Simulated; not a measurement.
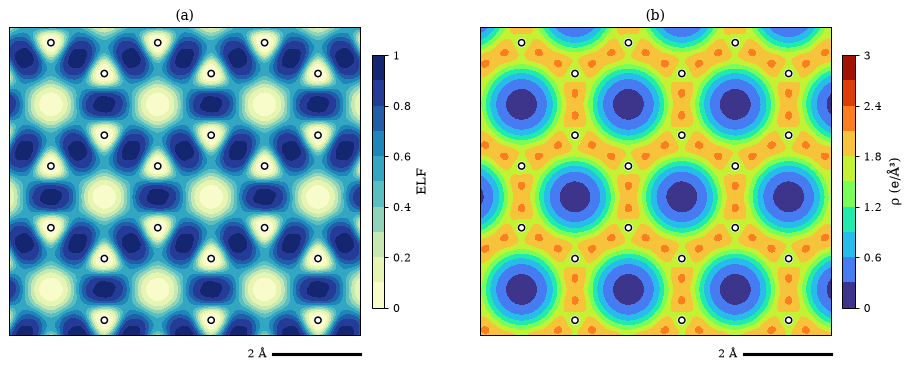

Figure. C. (a) ELF; (b) valence pseudo-density on the (010) plane of the conventional cell. Circles mark the nuclei in the plane (C).

Space group P2₁/m; PAW files of the earlier set (soft_1).

These are results of an electronic-structure code, DFT PBEsol, scalar-relativistic, plane waves, PAW, not measurements.

In a PAW calculation such maps are meaningful between the atoms, not at the nuclei.

Input

```
crystal:
  lattice:
    - [2.4587330167, 0.0, 0.0]
    - [-1.2293665084, 2.1293252536, 0.0]
    - [0.0, 0.0, 7.2458067263]
  atoms:
    - { symbol: C, position: [-0.2399254254, -0.1333631704, 0.0025] }
    - { symbol: C, position: [0.2399254254, 0.1333631704, 0.5025] }
    - { symbol: C, position: [0.0933855747, 0.5332910823, 0.0025] }
    - { symbol: C, position: [0.9066144253, 0.4667089177, 0.5025] }
basis:
  ecutwfc: 520.0
kpoints:
  mp_grid: { grid: [18, 18, 6] }
hamiltonian:
  xc: pbesol
  pseudopotentials: { kind: paw, paw: { folder: soft_1 } }
scf:
  occupations: { method: gaussian, width: 0.15 }
output:
  forces: true
  stress: true
  eigenvalues: true
  write_density: true
  write_potential: true
  elf: true
  volumetric_format: npy
```

Launched as:

```sh
dft run input.yaml --threads 2 --pin off --max-ram 4096MiB --backend cpu --events-out ev --progress --plain --runs-dir out
```

Below, planes, directions and counts refer to the conventional cell (a = 2.46 Å, b = 7.25 Å, c = 2.46 Å, α = 90.00°, β = 120.00°, γ = 90.00°).

Q: What do the fields say about this system?

A:
- The plane passes through C nuclei.
- C–C (1.42 Å): ρ is about 2 e/Å³ halfway; the ELF peaks at about 0.95 between the atoms, as expected for a covalent bond.
- Between the atoms the lowest density in this plane is 0.16 e/Å³.

Time and hardware: the PBEsol single point behind this (4 atoms in its input) took 27 s (wall time) on 2 threads of Arm Neoverse N1, with a peak memory of 0.58 GiB. The host was shared, and the program was a development build.
